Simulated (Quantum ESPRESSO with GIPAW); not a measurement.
# Rb₂KInF₆: ¹⁹F shift tensor and powder pattern

Rb₂KInF₆ in the tetragonal space group I4/m. GIPAW with PBEsol, as programmed for Quantum ESPRESSO, gave the shielding tensors, after the atoms had been relaxed in the given cell. Shifts (zero: CFCl₃) follow from the shieldings by a line fitted to 14 measured values of other solids, which scatter about it by 7.1 ppm. The plot shows what one of the F sites, F(1), would give in a powder that doesn't spin, from the shielding tensor alone; couplings to other nuclei are left out, and 2.0 ppm of broadening is added. The tensor is scaled by the slope of the line, as the shift is.

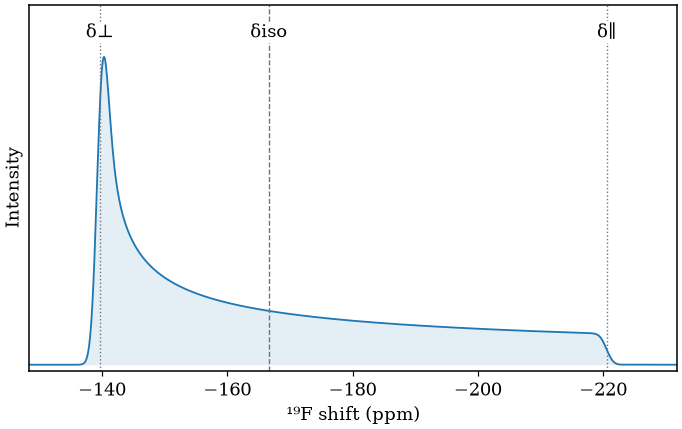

F(1) has one In, one K and four Rb at 2.08 to 3.22 Å. Two of the three principal shifts coincide, so the pattern has one high edge at δ⊥ = −139.7 ppm, where the field lies across the unique axis, and runs out at δ∥ = −220.5 ppm, where it lies along it. Far more crystallites have the axis across the field than along it, which is why the edge at δ⊥ is the high one. The span is 80.8 ppm and the skew 1.00; the mean of the three, −166.6 ppm, is where the line stands under fast magic-angle spinning. Spin–orbit coupling, which In would call for, is left out.

Values given without a source come from calculations.

Wall times in the study that this comes from, which may hold more runs than are used here (PBEsol, KRb2InF6, 10 atoms, k-mesh 4×4×4, cutoff 55 Ry), all on 4 MPI ranks of Arm Neoverse V2, shared host:

| program | run | wall time |
| --- | --- | --- |
| Quantum ESPRESSO's pw.x | SCF | 51 s |
| Quantum ESPRESSO's gipaw.x | NMR shieldings | 10 min |

Each time is that of one step. Some steps read the files of earlier runs, which need not all be listed here.

[This study's Quantum ESPRESSO runs used a patched development version (8.0dev).]
